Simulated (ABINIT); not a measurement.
# Bands of AlAs along high-symmetry lines

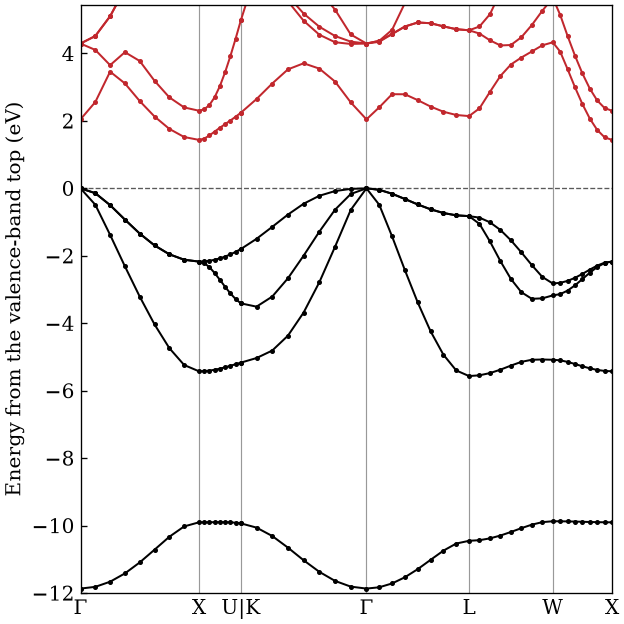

AlAs in the cubic space group F4̄3m, a = 5.661 Å. These bands were calculated in ABINIT with the PBE functional (a plane-wave cutoff of 1034 eV). Dots are the computed points. Zero is the top of the valence band.

On the lines shown, the highest filled state is at Γ, the lowest empty one at X. The gap between them is 1.44 eV and indirect; the smallest vertical gap is 2.04 eV, at Γ. The uppermost set of filled bands, three in number, spans 5.6 eV on these lines. A gap of 4.3 eV parts them from the next set. Gaps from PBE tend to fall short of measured ones, often by a third or more. The run leaves out spin–orbit coupling, which splits some of these bands by up to a few tenths of an eV.

Measured cost of this study's runs, whether or not they are used above (ABINIT, PBE, AlAs, 2 atoms, cutoff 38 Ha), all on 4 MPI ranks of Arm Neoverse V1, shared host:

| run | k-mesh | wall time |
| --- | --- | --- |
| SCF | 6×6×6 | 12 s |
| bands | – | 18 s |

Each time is that of one step. Some steps read the files of earlier runs, which need not all be listed here.
